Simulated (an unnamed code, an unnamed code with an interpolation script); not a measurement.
**G0W0 band structure of TiO2 (Anatase)**

Aim: the G0W0 bands of TiO2 (Anatase) along the symmetry lines, with the gap off the mesh.

Calculated with the unnamed code; LDA, Wannier functions and G0W0, plane waves, PAW.

**The experiments to reproduce.**

- Gap 3.98 eV: direct quasiparticle gap around Gamma; experiment quoted from earlier work; bulk crystal (anatase, value from earlier experiment) (quoted in “Giant exciton Mott density in anatase TiO2”, 2020, arxiv:2007.10051).

- Gap 3.19 eV: optical gap from absorption edge; single-beam photoacoustic spectroscopy; powder (commercial TIO-13 powder, 93% anatase, no rutile, 70 m2/g) (“Combined Spectroscopic Methods of Determination of Density of Electronic States: Comparative Analysis of Diffuse Reflectance Spectroelectrochemistry and Reversed Double-Beam Photoacoustic Spectroscopy”, 2021, pmc:8041308).

- Gap 3.45 eV: optical bandgap, film annealed at 520 °C; spectroscopic ellipsometry; film (polycrystalline sol-gel film on Si(100), annealed 3 h at 520 °C) (“Photocatalytic Performance of Sol-Gel Prepared TiO2 Thin Films Annealed at Various Temperatures”, 2023, pmc:10419699).

- Gap 3.17 eV: gap from valence band edge and flat band potential; valence-band XPS and Mott-Schottky plots; film (“Enhancement of Titania Photoanode Performance by Sandwiching Copper between Two Titania Layers”, 2020, pmc:7579609).

- Gap 3.18 ± 0.03 eV: direct optical gap from Kubelka-Munk plot; UV-Vis diffuse reflectance; 300 K; powder (“Effect of Ethylene Glycol: Citric Acid Molar Ratio and pH on the Morphology, Vibrational, Optical and Electronic Properties of TiO2 and CuO Powders Synthesized by Pechini Method”, 2022, pmc:9369947).

This is a selection; 13 further reports are not listed.

**1. Set-up**

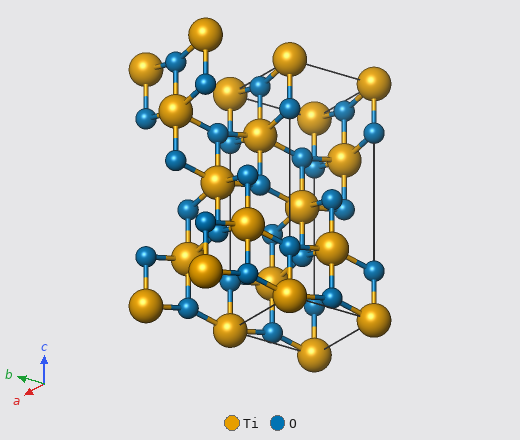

The cell as given, from a free direction (titanium orange, oxygen blue). 1×2×1 cells are drawn. This picture shows the conventional cell, with its axes. Some periodic images of atoms are drawn too.

As a file:

```cif
data_structure
_symmetry_space_group_name_H-M 'I4_1/amd:1'
_symmetry_Int_Tables_number 141
_cell_length_a 3.7842
_cell_length_b 3.7842
_cell_length_c 9.5146
_cell_angle_alpha 90.000
_cell_angle_beta 90.000
_cell_angle_gamma 90.000
_cell_volume 136.25
loop_
_atom_site_label
_atom_site_type_symbol
_atom_site_symmetry_multiplicity
_atom_site_Wyckoff_symbol
_atom_site_fract_x
_atom_site_fract_y
_atom_site_fract_z
_atom_site_occupancy
Ti1 Ti 4 a 0.00000 0.00000 0.00000 1
O1 O 8 e 0.00000 0.00000 0.20810 1
```

The cell and positions come from the Crystallography Open Database and are kept as given unless a step says otherwise.

**2. LDA bands**

Levels along a band path, at the cheap level, show where the edges lie and whether the meshes to come will hold them.

This step: DFT, LDA, plane waves, PAW; PAW set soft_1.

Input file input.yaml:

```yaml
crystal:
  lattice:
    - [-1.8921, 1.8921, 4.7573]
    - [1.8921, -1.8921, 4.7573]
    - [1.8921, 1.8921, -4.7573]
  atoms:
    - { symbol: Ti, position: [0.0, 0.0, 0.0] }
    - { symbol: Ti, position: [0.75, 0.25, 0.5] }
    - { symbol: O, position: [0.2081, 0.2081, 0.0] }
    - { symbol: O, position: [0.9581, 0.4581, 0.5] }
    - { symbol: O, position: [0.5419, 0.0419, 0.5] }
    - { symbol: O, position: [0.7919, 0.7919, 0.0] }
kpoints:
  mp_grid: { grid: [6, 6, 6] }
  band_path:
    path:
      - [[0.0, 0.0, 0.0], [0.0, 0.0, 0.5], [0.25, 0.25, 0.25], [0.0, 0.5, 0.0], [0.0, 0.0, 0.0], [0.5, 0.5, -0.5], [0.28954641, 0.71045359, -0.28954641]]
      - [[-0.28954641, 0.28954641, 0.28954641], [0.0, 0.0, 0.0]]
      - [[0.0, 0.0, 0.5], [-0.07909283, 0.07909283, 0.5]]
      - [[0.5, 0.5, -0.07909283], [0.5, 0.5, -0.5]]
    npoints: 10
hamiltonian:
  xc: lda
  pseudopotentials: { kind: paw, paw: { folder: soft_1 }, xc_functional: pbe }
scf:
  occupations: { method: fermi_dirac, width: 0.02 }
  n_extra_bands: 36
output:
  eigenvalues: true
  fatbands: true
  write_density: true
  write_potential: true
  elf: true
  volumetric_format: npy
```

Started as:

```
dft run input.yaml --threads 3 --pin off --max-ram 92160MiB --backend cuda --events-out ev --progress --plain --runs-dir out --devices 1 --max-vram 13GiB
```

Numbers of over 12 decimals in the logs are rounded to 6 here.

The log of the run:

```text
scf.n_extra_bands = 36 over 24 filled bands (N_el = 48.0): the run solves 60 bands
GPUs: using 1 of 1 available (devices: 1).
Engine: dft, x86_64-unknown-linux-gnu
Pseudopotentials: kind: paw
Pseudopotential: Ti, paw, valence charge 12, recommended cutoff 420 eV (normal), soft_1/Ti.paw
Pseudopotential: O, paw, valence charge 6, recommended cutoff 420 eV (normal), soft_1/O.paw
Functional definition: SPW92
  exchange = slater_x
  correlation = pw_c
device memory: the entry about to start is reckoned to put 2.5 GiB on a device that reports 52.5 GiB free (of which the cap on the GPU budget leaves the run 13.0 GiB)
GPU FFT provider: cuFFT
GPU libraries: cuBLAS 13.8.2, cuFFT 12.4.0, cuSOLVER 12.3.4
Crystal: 6 atoms, lattice volume = 68.125 Å³
Basis set: ecut = 420 eV, 1315 PW (Γ)
Bands: 60, of which v1, the nominal top of the filled ones, is band 24 counted from 1 (23 counted from 0)
Symmetry: 16 space group operations
Space group: I41/amd (ITA 141), of the structure as read, at distance tolerance 4.1e-5 Å
k-points: 30 of 216
Non-local potential: Ti, projectors of the file, l = 0: 3, l = 1: 2, l = 2: 3, l = 3: 1
Non-local potential: O, projectors of the file, l = 0: 2, l = 1: 2, l = 2: 1
PAW form: soft (Blöchl's): semilocal exchange-correlation on the pseudo side does not see the compensation charge
PAW frozen core: Ti, regenerated for the run's functional, and the local potential with it (the file was generated under x = pbe(κ = 0.804, μ = 0.219515), c = pbe(β = 0.066725))
PAW frozen core: O, regenerated for the run's functional, and the local potential with it (the file was generated under x = pbe(κ = 0.804, μ = 0.219515), c = pbe(β = 0.066725))
PAW one-centre angular grid: Ti, 590 points (default); XC on 64 Gauss nodes
PAW one-centre angular grid: O, 110 points (default); XC on 64 Gauss nodes
Initial density: superposition of atomic densities (chi_scale 0.1, normalization cell, long waves kept (reshape's long-wave potential 0.00 eV rms))
Initial wavefunctions: pseudopotential atomic-orbital guess
GPU buffer pool allocated for 64000 grid points (all kernels)
GPU transforms: local potential and band sums: pruned to the plane-wave sphere, on 40×40×40
Functional: x = slater, c = lda
SCF iter   1: F=—  HF=-7130.928559 eV  |F-HF|=—  |Δ(HF+E_count)|=         —  Δρ=5.25e-2  dr2=2.05e0  ethr=3.10e-3  ⟨swp⟩=4.8  Hψ=7409  notcnv=0  defer=277
preconditioner: auto → none  [insulator: Δε(μ)=2.148 eV  Ē_g=23.465 eV  σ=0.020 eV  W_gap=1.00  n_scr=14 (ndim 8)  ℏωp=25.4 eV  f_vac=0.000  D(μ)=0.00/eV (n_scr^D=0)  ε∞_Penn≈2.2]
SCF iter   2: F=—  HF=-7130.495549 eV  |F-HF|=—  |Δ(HF+E_count)|=   4.33e-1  Δρ=2.52e-2  dr2=4.25e-1  ethr=3.10e-3  ⟨swp⟩=2.0  Hψ=2250  notcnv=0  defer=900
SCF iter   3: F=—  HF=-7130.445819 eV  |F-HF|=—  |Δ(HF+E_count)|=   4.97e-2  Δρ=4.03e-3  dr2=1.30e-2  ethr=8.85e-4  ⟨swp⟩=2.0  Hψ=1560  notcnv=0  defer=900
SCF iter   4: F=—  HF=-7130.444549 eV  |F-HF|=—  |Δ(HF+E_count)|=   1.27e-3  Δρ=5.82e-4  dr2=3.18e-4  ethr=2.70e-5  ⟨swp⟩=2.0  Hψ=1430  notcnv=0  defer=900
SCF iter   5: F=—  HF=-7130.444547 eV  |F-HF|=—  |Δ(HF+E_count)|=   2.69e-6  Δρ=6.04e-5  dr2=1.14e-6  ethr=6.63e-7  ⟨swp⟩=2.1  Hψ=1361  notcnv=0  defer=900
SCF iter   6: F=—  HF=-7130.444305 eV  |F-HF|=—  |Δ(HF+E_count)|=   2.42e-4  Δρ=9.22e-6  dr2=2.63e-8  ethr=2.08e-10  ⟨swp⟩=12.0  Hψ=11078  notcnv=0
SCF iter   7: F=-7130.444305 eV  HF=-7130.444305 eV  |F-HF|=3.21e-9  |Δ(HF+E_count)|=   3.76e-9  Δρ=2.99e-6  dr2=3.62e-9  ethr=5.48e-11  ⟨swp⟩=1.0  Hψ=3540  notcnv=0
SCF 1 converged in 7 iterations: F = -7130.444305 eV  dr2 = 3.62e-9
[...]
device memory: the entry about to start is reckoned to put 3.1 GiB on a device that reports 51.4 GiB free (of which the cap on the GPU budget leaves the run 13.0 GiB)
NSCF: frozen V_eff on 94 k-points
SCF converged after 7 iterations
Free energy (F): -7130.444305 eV
Harris-Foulkes:  -7130.444305 eV  (|F-HF|=3.21e-9)
Internal energy: -7130.444305 eV  (E = F + TS)
E sigma→0 (E₀):  -7130.444305 eV
Fermi energy:    7.885210 eV
--- Per-component energies (eV) ---
  E_band       = -469.255924
  E_kinetic    = 1226.293867
  E_local      = -3683.516089  (includes V_loc(G=0)·N_el)
  E_nonlocal   = 339.588492
  E_hartree    = 1410.023548
  E_xc         = -512.386095
  E_vxc        = -652.841617  (∫ρ·V_xc dr)
  E_paw        = -2589.295063  (= ΣΔE_a)
  E_vpaw       = -518.833474  (= ΣTr[D̂ρ^β])
  E_aug_tail   = 0.002999  (compensation charges beyond the density's cutoff)
  E_ewald      = -3322.195552
  E_core_change = 1.039587  (= ΣΔE_core)
  E_smearing   = -0.000000  (= −TS)
  E_closure    = 0.000000  (closes the sum)
  Σ components = -7130.444305   (vs F -7130.444305, Δ=0.00e0)
--- Band table (eV; the first three rows and the last of 30) ---
  k-point 0: bands = [... 20 lower, 6.1135, 6.1173, 6.4046, 6.4046, 8.9032, 9.6713, 10.8179, 10.8179, ... 32 higher]
  k-point 1: bands = [... 20 lower, 5.5350, 5.7056, 6.2270, 6.6199, 9.7679, 9.8808, 10.0882, 10.5155, ... 32 higher]
  k-point 2: bands = [... 20 lower, 4.8018, 5.9123, 6.2838, 6.7714, 9.8850, 10.1693, 10.3135, 10.6643, ... 32 higher]
  k-point 29: bands = [... 20 lower, 5.6062, 5.6062, 6.7584, 6.7584, 9.2733, 9.2733, 10.6002, 10.6002, ... 32 higher]
```

Wall time 17 s (1 × NVIDIA H100 80GB HBM3 (shared by 6 runs) with 3 threads of AMD EPYC 7R13 (Zen 3), shared host); peak memory 0.92 GiB.

The column dr2 measures how far the density is from self-consistency, as an energy; F and HF (Harris–Foulkes) agree once it is small.

Numbers from this step:

- filled bands: 24
- gap: 2.017 eV
- valence top at: k = (0.000, 0.000, 0.450)
- conduction bottom at: Γ
- least direct gap: 2.365 eV

The gap is indirect, with the least direct gap 0.35 eV higher.

The electronic bands at the labelled points (eV, zero at the top of the highest nominally filled band):

```csv
point,band 21,band 22,band 23,band 24,band 25,band 26,band 27,band 28
Γ,-0.77,-0.77,-0.48,-0.48,2.02,2.78,3.93,3.93
X,-2.11,-2.11,-0.05,-0.05,3.29,3.29,3.78,3.78
P,-1.62,-1.62,-0.26,-0.26,3.53,3.53,3.56,3.56
N,-2.00,-0.98,-0.85,-0.64,3.16,3.49,3.52,3.62
Γ,-0.77,-0.77,-0.48,-0.48,2.02,2.78,3.93,3.93
M,-1.28,-1.28,-0.13,-0.13,2.39,2.39,3.71,3.71
S,-1.21,-0.95,-0.93,-0.83,3.14,3.42,3.53,3.58
jump to S0,-1.21,-0.95,-0.93,-0.83,3.14,3.42,3.53,3.58
Γ,-0.77,-0.77,-0.48,-0.48,2.02,2.78,3.93,3.93
jump to X,-2.11,-2.11,-0.05,-0.05,3.29,3.29,3.78,3.78
R,-1.95,-1.95,-0.09,-0.09,3.26,3.26,3.73,3.73
jump to G,-1.95,-1.95,-0.09,-0.09,3.26,3.26,3.73,3.73
M,-1.28,-1.28,-0.13,-0.13,2.39,2.39,3.71,3.71
```

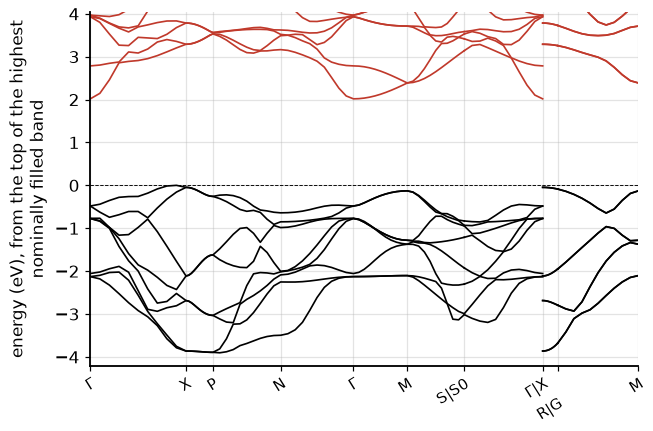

Electronic bands along the path; lines of filled and empty bands in two colours.

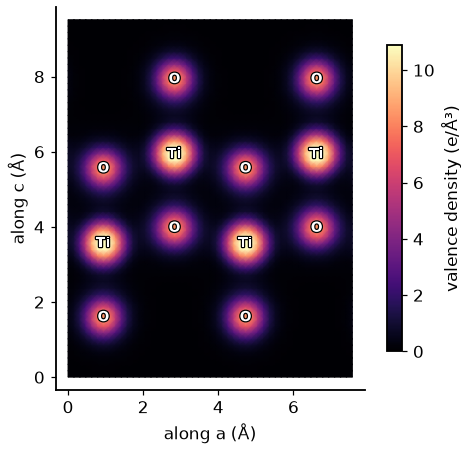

Valence density in the ac plane of the conventional cell at fractional y = 0.000, with atoms of Ti and O within 0.2 Å of it. It is the smooth field of the valence electrons, not physical close to the nuclei. The map starts off the cell's origin, so that atoms lie inside it.

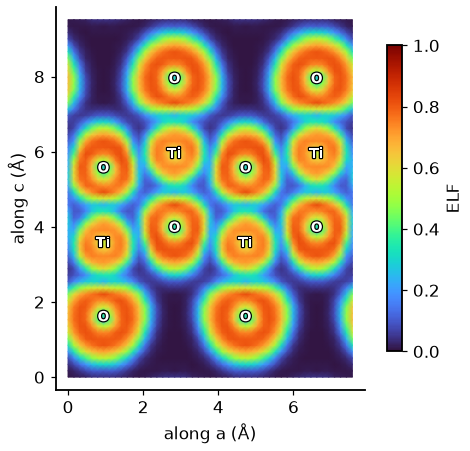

ELF in the ac plane of the conventional cell at fractional y = 0.000, with atoms of Ti and O within 0.2 Å of it. It is the smooth field of the valence electrons, not physical close to the nuclei. The map starts off the cell's origin, so that atoms lie inside it.

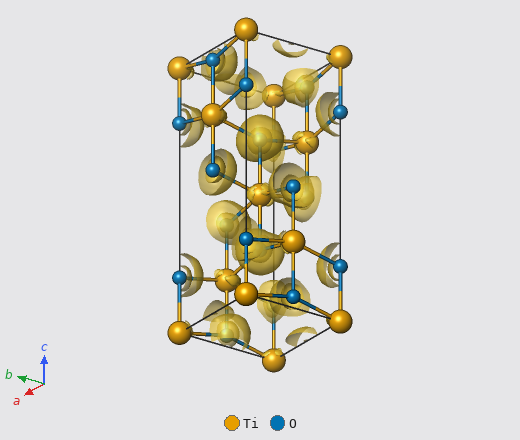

Surface of ELF = 0.75.

**3. Wannier functions (O:2p Ti:3d) on 12×12×12**

Localised functions give a small Hamiltonian that interpolates between mesh points at no cost.

This step: maximally localised Wannier functions, LDA, plane waves, PAW; PAW set soft_1.

input.yaml, the sections that differ from step 2:

```yaml
kpoints:
  mp_grid: { grid: [6, 6, 6] }
scf:
  occupations: { method: fixed }
  n_extra_bands: 36
output:
  wannier:
    kmesh: [12, 12, 12]
    projections: [{ species: O, l: p, shell: 2 }, { species: Ti, l: d, shell: 3 }]
    minimise: true
    write_hr: true
    seedname: w
    conv_tol: 1.0e-06
    max_iter: 20000
    stability_check: false
    disentanglement:
      window: [1.94, 15.42]
      frozen_window: [1.94, 11.9]
      conv_tol: 1.0e-08
# crystal, hamiltonian: as in step 2
```

The log of the run:

```text
basis.fft_grid_basis auto: the FFT boxes are laid along the combinations [[1, 0, 1], [0, 1, 1], [0, 0, 1]] of the cell's own vectors, 3.784, 3.784 and 5.458 Å long. The dense box has 27×27×40 points. Along the cell's own vectors, as sized, it would have 40×40×40, 2.19 times as many. Of the 16 symmetry operations that the crystal satisfies within crystal.symmetry.tolerance (time reversal apart; of a slab, those that k [...]
[...]
GPUs: using 1 of 1 available (devices: 1).
[...]
GPU FFT provider: cuFFT
GPU libraries: cuBLAS 13.8.2, cuFFT 12.4.0, cuSOLVER 12.3.4
Crystal: 6 atoms, lattice volume = 68.125 Å³
Basis set: ecut = 420 eV, 1315 PW (Γ), FFT grids on a1+a3, a2+a3, a3
Bands: 60, of which v1, the nominal top of the filled ones, is band 24 counted from 1 (23 counted from 0)
Symmetry: 16 space group operations
[...]
k-points: 30 of 216
[...]
GPU buffer pool allocated for 29160 grid points (all kernels)
[...]
SCF iter   1: F=—  HF=-7130.928634 eV  |F-HF|=—  |Δ(HF+E_count)|=         —  Δρ=5.26e-2  dr2=2.05e0  ethr=3.10e-3  ⟨swp⟩=4.3  Hψ=5744  notcnv=0  defer=935
[...]
SCF iter   9: F=-7130.444304 eV  HF=-7130.444304 eV  |F-HF|=2.85e-9  |Δ(HF+E_count)|=   1.94e-7  Δρ=2.19e-6  dr2=3.42e-9  ethr=2.08e-10  ⟨swp⟩=11.4  Hψ=12228  notcnv=0
SCF 1 converged in 9 iterations: F = -7130.444304 eV  dr2 = 3.42e-9
[...]
NSCF: frozen V_eff on 30 k-points, pencils in batches of 32, up to order 240
the band table was solved once the SCF had ended and its energy, with any forces and stress, was formed, with the checks that follow a solve (6337 applications of the Hamiltonian). They found nothing against the state; the energy, forces and stress were not computed again (output.eigenvalues in the input reference)
[...]
NSCF: frozen V_eff on 167 k-points
the Wannier pass solved 167 of the 1728 points of its mesh, and has the states at the others by symmetry: states obtained by the crystal's operations at points that were solved too leave a residual of 2.36e-13 eV (read by the count's bands and the next), within 6.67e-6 eV
SCF converged after 9 iterations
Free energy (F): -7130.444304 eV
[...]
Internal energy: -7130.444304 eV  (E = F + TS)
E sigma→0 (E₀):  -7130.444304 eV
Fermi energy:    6.839449 eV
[...]
--- Band table (eV; the first three rows and the last of 30) ---
  k-point 0: bands = [... 20 lower, 6.1135, 6.1173, 6.4046, 6.4046, 8.9032, 9.6713, 10.8179, 10.8179, ... 32 higher]
  k-point 1: bands = [... 20 lower, 5.5350, 5.7056, 6.2270, 6.6198, 9.7679, 9.8808, 10.0882, 10.5155, ... 32 higher]
  k-point 2: bands = [... 20 lower, 4.8018, 5.9123, 6.2838, 6.7714, 9.8850, 10.1693, 10.3135, 10.6643, ... 32 higher]
  k-point 29: bands = [... 20 lower, 5.6062, 5.6062, 6.7584, 6.7584, 9.2733, 9.2733, 10.6001, 10.6001, ... 32 higher]
Wannier search: line search 1 of at most 20000: gauge-dependent spread (as the search counts it) 0.6061774 Å², largest recent change 1.3e-1 Å² against conv_tol 1.0e-6 Å², 0 stops escaped
```

Elapsed: 37 s, on 1 × NVIDIA H100 80GB HBM3 (shared by 6 runs) with 3 threads; peak memory 2.2 GiB; 41 s of CPU time.

This step gave:

| Item | Value |
| --- | --- |
| gauge-invariant spread | 16.23 Å² |
| diagonal spread | 0.003656 Å² |
| off-diagonal spread | 0.3353 Å² |
| total spread | 16.57 Å² |
| least projectability | 0.5531 |
| localisation steps | 62 |
| disentanglement steps | 109 |
| r.m.s. interpolation error | 4.87e-5 eV |
| r.m.s. error near the gap | 4.66e-5 eV |

Near the gap the model misses directly solved bands by 0.0 meV r.m.s. and by 0 meV at most in the window tested. This tests the starting bands, not the corrections carried with them.

Wannier functions, by row:

```csv
function,x (Å),y (Å),z (Å),spread (Å²),nearest atom,distance (Å)
1,0,0,2.015,0.736,O3,0.035
2,0,0,1.974,0.698,O3,0.006
3,0,0,1.965,0.75,O3,0.015
4,0,1.892,4.393,0.736,O4,0.035
5,0,1.892,4.344,0.75,O4,0.015
6,0,1.892,4.352,0.698,O4,0.006
7,0,1.892,0.364,0.736,O5,0.035
8,0,1.892,0.405,0.698,O5,0.006
9,0,1.892,0.414,0.75,O5,0.015
10,0,0,7.5,0.736,O6,0.035
11,0,0,7.55,0.75,O6,0.015
12,0,0,7.541,0.698,O6,0.006
13,0,0,0,0.883,Ti1,0
14,0,0,0.042,0.759,Ti1,0.042
15,0,0,-0.042,0.759,Ti1,0.042
16,0,0,0,0.781,Ti1,0
17,0,0,0,0.736,Ti1,0
18,0,1.892,2.379,0.883,Ti2,0
19,0,1.892,2.337,0.759,Ti2,0.042
20,0,1.892,2.421,0.759,Ti2,0.042
21,0,1.892,2.379,0.781,Ti2,0
22,0,1.892,2.379,0.736,Ti2,0
```

Frozen up to 5.02 eV; above it the model need not follow the bands. Electronic bands along the path, in eV, zero at the valence-band top:

(Unchanged from step 2.)

The same for Kohn-Sham, solved directly:

(Unchanged from step 2.)

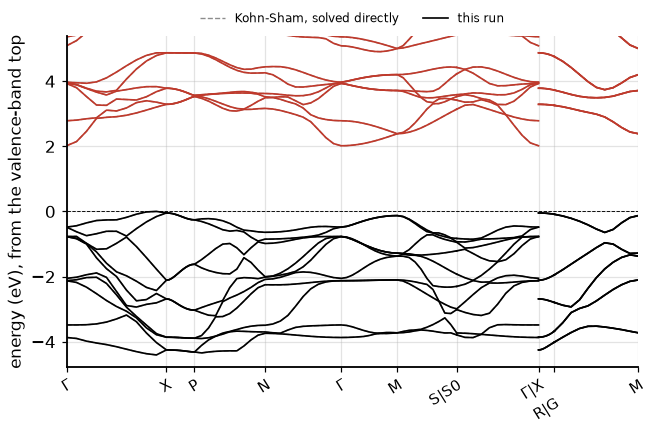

Electronic bands along the path; lines of filled and empty bands in two colours; dashed: Kohn-Sham, solved directly.

(Continued in part 2 of 2.)

[Paths, hosts, dates, memory and timing lines, banners, echoed tables and standing remarks are left out of the program output.]

[Logs are printed without paths, hosts, clocks, repeated set-up lines and the standing remarks that a program may print on its own settings, such as how far it seeks lower states.]

[Runs of the session that timed out or met a known fault of the program may be left out.]

[Hosts, paths, dates, database ids (printed as entryN), source tags and the programs' standing remarks are cut or masked in the printed files.]
